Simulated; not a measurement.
## Geometry relaxation of SiH3F

SiH3F, computed with RKS PBE0-D4/def2-TZVP.

Figures and captions count atoms from 1; the log counts them from 0 in places.

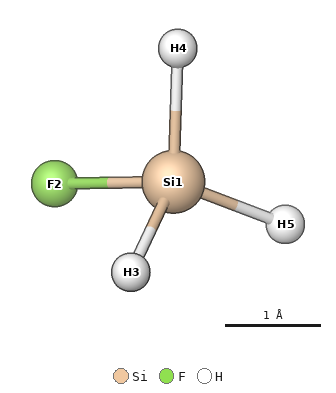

Figure 1. The input geometry (ball-and-stick view, seen at a tilt; atoms are numbered from 1 in the order of the input). Bond lengths as drawn: F–Si 1.69 Å and H–Si 1.47 Å.

The input:
```yaml
crystal:
  periodic: [false, false, false]
  atoms:
    - {symbol: Si, position_ang: [-1.135246, 0.459311, 1.349217]}
    - {symbol: F, position_ang: [0.032028, -0.247808, 0.349627]}
    - {symbol: H, position_ang: [-0.508792, 1.718132, 1.786635]}
    - {symbol: H, position_ang: [-1.325790, -0.538673, 2.412850]}
    - {symbol: H, position_ang: [-2.295604, 0.640996, 0.460004]}
basis:
  gaussian: {orbitals: def2-TZVP}
hamiltonian: {xc: pbe0, dispersion: d4}
relax: {f_tol: 0.005, max_steps: 200}
```

Run as:
```bash
dft run in.yaml --threads 4 --pin off --events-out ev --progress --plain --max-ram 9574MiB
```

What the program printed:
```
Functional definition: PBE0
  name "PBE0"
  cite "Adamo & Barone, J. Chem. Phys. 110, 6158 (1999) doi:10.1063/1.478522"
  cite "Perdew, Burke & Ernzerhof, Phys. Rev. Lett. 77, 3865 (1996) doi:10.1103/PhysRevLett.77.3865"
  parent pbe
  parameter a = 0.25
  parameter kappa = 0.804
  parameter beta = 0.06672455060314922
  exchange = (1 - a)*pbe_x(kappa = kappa, mu = beta*pi^2/3) + a*exact_x
  correlation = pbe_c(beta = beta)
556 factors; their error is unknown
mean field evaluation 1: about -10638.5588 eV, gradient 3.1e1 eV
mean field evaluation 2: about -10636.1708 eV, gradient 5.2e1 eV
mean field evaluation 4: about -10639.9415 eV, gradient 4.9e-1 eV
mean field evaluation 8: about -10639.9863 eV, gradient 4.0e-3 eV
mean field -10639.98629401 eV, -391.0122842631 hartree, gradient 4.7e-5 eV, S^2 0.000000; 0 other end points of the search recorded, 0 dependent functions left out
the calculation of the forces begins
reference -10639.98631858 eV, -391.0122851660 hartree; 13, 13 occupied and 73, 73 virtual orbitals, 556 factors
relax step   1: F+E_penalty+E_count = -10640.02446460 eV  Δ(F+E_penalty+E_count) = +0.000e0 eV  max|allowed force component| = 2.114e0 eV/Å  Δτ_max = 0.0000 Å  (20 SCF iters, accepted)
these checks for a lower state are left out or cut short: starts, cluster_reference, orbital_swaps, neighbouring_geometries, increment
556 factors; their error is unknown
mean field evaluation 16: about -10640.0985 eV, gradient 2.5e-5 eV
mean field -10640.09846820 eV, -391.0164065884 hartree, gradient 9.6e-6 eV, S^2 0.000000; 0 other end points of the search recorded, 0 dependent functions left out
the calculation of the forces begins
reference -10640.09849270 eV, -391.0164074891 hartree; 13, 13 occupied and 73, 73 virtual orbitals, 556 factors
relax step   2: F+E_penalty+E_count = -10640.13678099 eV  Δ(F+E_penalty+E_count) = -1.123e-1 eV  max|allowed force component| = 1.158e0 eV/Å  Δτ_max = 0.0653 Å  (24 SCF iters, accepted)
these checks for a lower state are left out or cut short: starts, cluster_reference, orbital_swaps, neighbouring_geometries, increment
556 factors; their error is unknown
mean field -10640.13997674 eV, -391.0179319991 hartree, gradient 1.1e-5 eV, S^2 0.000000; 0 other end points of the search recorded, 0 dependent functions left out
the calculation of the forces begins
reference -10640.14000109 eV, -391.0179328940 hartree; 13, 13 occupied and 73, 73 virtual orbitals, 556 factors
relax step   3: F+E_penalty+E_count = -10640.17843911 eV  Δ(F+E_penalty+E_count) = -4.166e-2 eV  max|allowed force component| = 5.108e-1 eV/Å  Δτ_max = 0.0626 Å  (25 SCF iters, accepted)
these checks for a lower state are left out or cut short: starts, cluster_reference, orbital_swaps, neighbouring_geometries, increment
556 factors; their error is unknown
mean field evaluation 32: about -10640.1496 eV, gradient 1.8e-5 eV
mean field -10640.14963915 eV, -391.0182870862 hartree, gradient 1.8e-5 eV, S^2 0.000000; 0 other end points of the search recorded, 0 dependent functions left out
the calculation of the forces begins
reference -10640.14966356 eV, -391.0182879833 hartree; 13, 13 occupied and 73, 73 virtual orbitals, 556 factors
relax step   4: F+E_penalty+E_count = -10640.18808143 eV  Δ(F+E_penalty+E_count) = -9.642e-3 eV  max|allowed force component| = 3.496e-2 eV/Å  Δτ_max = 0.0268 Å  (24 SCF iters, accepted)
these checks for a lower state are left out or cut short: starts, cluster_reference, orbital_swaps, neighbouring_geometries, increment
556 factors; their error is unknown
mean field -10640.14967688 eV, -391.0182884727 hartree, gradient 2.6e-5 eV, S^2 0.000000; 0 other end points of the search recorded, 0 dependent functions left out
the calculation of the forces begins
reference -10640.14970129 eV, -391.0182893698 hartree; 13, 13 occupied and 73, 73 virtual orbitals, 556 factors
relax step   5: F+E_penalty+E_count = -10640.18812340 eV  Δ(F+E_penalty+E_count) = -4.197e-5 eV  max|allowed force component| = 6.121e-4 eV/Å  Δτ_max = 0.0016 Å  (19 SCF iters, accepted)
```

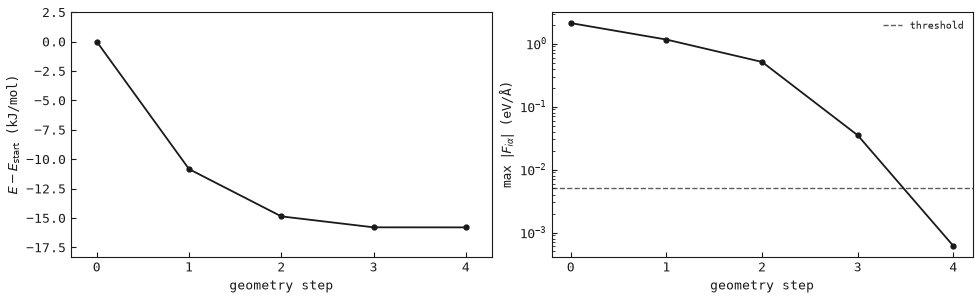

Figure 2. Progress of the relaxation, step by step (the first geometry is step 0 here and step 1 in the log).

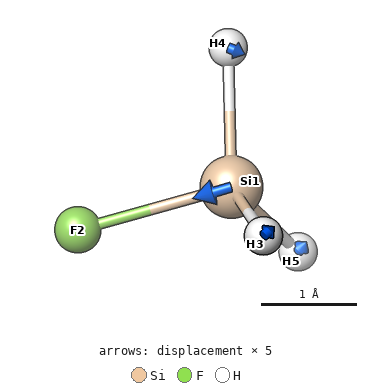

Figure 3. The starting structure with the displacements as blue arrows, magnified 5 times (ball-and-stick view, seen at an oblique angle). The two geometries are laid on each other by the best rigid fit. After 4 geometry steps the energy has fallen by 15.8 kJ/mol. Largest force component: 2.1 eV/Å at the start, 0.00061 eV/Å at the end. The largest move after the best rigid fit is that of Si1, 0.089 Å. Largest moves by element: Si 0.089 Å, H 0.041 Å, F 0.005 Å. Distances before and after: Si1–F2 1.692 → 1.600 Å, Si1–H3 1.473 → 1.482 Å. Among the angles that change: F2–Si1–H4 103.5° → 108.3°, F2–Si1–H3 103.8° → 108.3°, H3–Si1–H4 114.9° → 110.6°. (Atoms are counted from 1 in the order of the input.)

```
556 factors; their error is unknown
mean field -10640.14967688 eV, -391.0182884727 hartree, gradient 2.6e-5 eV, S^2 0.000000; 1 other end points of the search recorded, 0 dependent functions left out
the calculation of the forces begins
reference -10640.14970129 eV, -391.0182893698 hartree; 13, 13 occupied and 73, 73 virtual orbitals, 556 factors
Total energy: -10640.18814781 eV, -391.0197022536 hartree
Atom 0 at    -1.074535     0.423198     1.295563 Å, force    -0.000612     0.000468     0.000117 eV/Å
Atom 1 at     0.029864    -0.243455     0.349288 Å, force     0.000452    -0.000304    -0.000250 eV/Å
Atom 2 at    -0.539688     1.709024     1.801803 Å, force    -0.000092    -0.000415     0.000126 eV/Å
Atom 3 at    -1.348651    -0.505090     2.417544 Å, force     0.000118     0.000384    -0.000247 eV/Å
Atom 4 at    -2.300394     0.648281     0.494134 Å, force     0.000134    -0.000133     0.000253 eV/Å
Dipole moment:    -0.182398     0.110091     0.156321 e Å
```

Trajectory as extended XYZ (Å, eV, eV/Å), 5 frames, from step=1 to step=5:
```
5
Properties=species:S:1:pos:R:3:forces:R:3 step=1 energy=-10640.02447
Si   -1.1352    0.4593    1.3492    2.1142  -1.2579  -1.8609
F     0.0320   -0.2478    0.3496   -1.4440   0.8841   1.2340
H    -0.5088    1.7181    1.7866   -0.1851   0.1640   0.2121
H    -1.3258   -0.5387    2.4129   -0.2343   0.0877   0.2518
H    -2.2956    0.6410    0.4600   -0.2509   0.1221   0.1629
5
Properties=species:S:1:pos:R:3:forces:R:3 step=2 energy=-10640.13678
Si   -1.0908    0.4332    1.3092    1.1581  -0.7010  -0.9930
F     0.0544   -0.2590    0.3292   -1.1303   0.6862   0.9632
H    -0.5397    1.7149    1.8051   -0.0167  -0.0043   0.0052
H    -1.3504   -0.5077    2.4223   -0.0140   0.0151   0.0055
H    -2.3069    0.6506    0.4927    0.0030   0.0039   0.0190
5
Properties=species:S:1:pos:R:3:forces:R:3 step=3 energy=-10640.17844
Si   -1.0802    0.4267    1.3003   -0.3147   0.1897   0.2710
F     0.0110   -0.2321    0.3655    0.5108  -0.3082  -0.4382
H    -0.5289    1.7074    1.7957   -0.0545   0.0536   0.0583
H    -1.3403   -0.5134    2.4131   -0.0651   0.0248   0.0669
H    -2.2951    0.6434    0.4838   -0.0765   0.0400   0.0420
5
Properties=species:S:1:pos:R:3:forces:R:3 step=4 energy=-10640.18808
Si   -1.0756    0.4238    1.2966    0.0350  -0.0207  -0.0321
F     0.0295   -0.2433    0.3496   -0.0209   0.0125   0.0186
H    -0.5389    1.7093    1.8014   -0.0048   0.0017   0.0050
H    -1.3482   -0.5060    2.4175   -0.0044   0.0041   0.0037
H    -2.3002    0.6481    0.4933   -0.0049   0.0023   0.0048
5
Properties=species:S:1:pos:R:3:forces:R:3 step=5 energy=-10640.18812
Si   -1.0745    0.4232    1.2956   -0.0006   0.0005   0.0001
F     0.0299   -0.2435    0.3493    0.0005  -0.0003  -0.0003
H    -0.5397    1.7090    1.8018   -0.0001  -0.0004   0.0001
H    -1.3487   -0.5051    2.4175    0.0001   0.0004  -0.0002
H    -2.3004    0.6483    0.4941    0.0001  -0.0001   0.0003
```

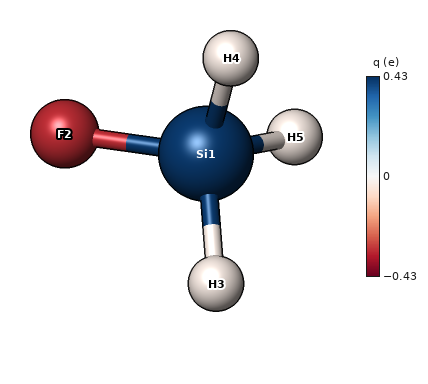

Figure 4. Mulliken charges, as the colour of each atom (ball-and-stick view, seen at a tilt; atoms are numbered from 1 in the order of the input; Mulliken charges depend strongly on the basis). By element: Si +0.41, F −0.32 and H −0.03 e.

Summary:

| quantity | value |
| --- | --- |
| outcome | converged |
| total energy | −10640.1881 eV |
| mean-field energy | −10640.1497 eV |
| dispersion energy | −0.0384 eV |
| SCF solution under orbital rotations | stable |
| largest force (length of the vector) at the end | 0.001 eV/Å |
| dipole moment | 1.27 D |
| hardware | 4 threads of Arm Neoverse V2, 23 GiB of memory available, shared host |
| wall time | 2.1 s (CPU time 7 s) |
| peak memory | 0.45 GiB |
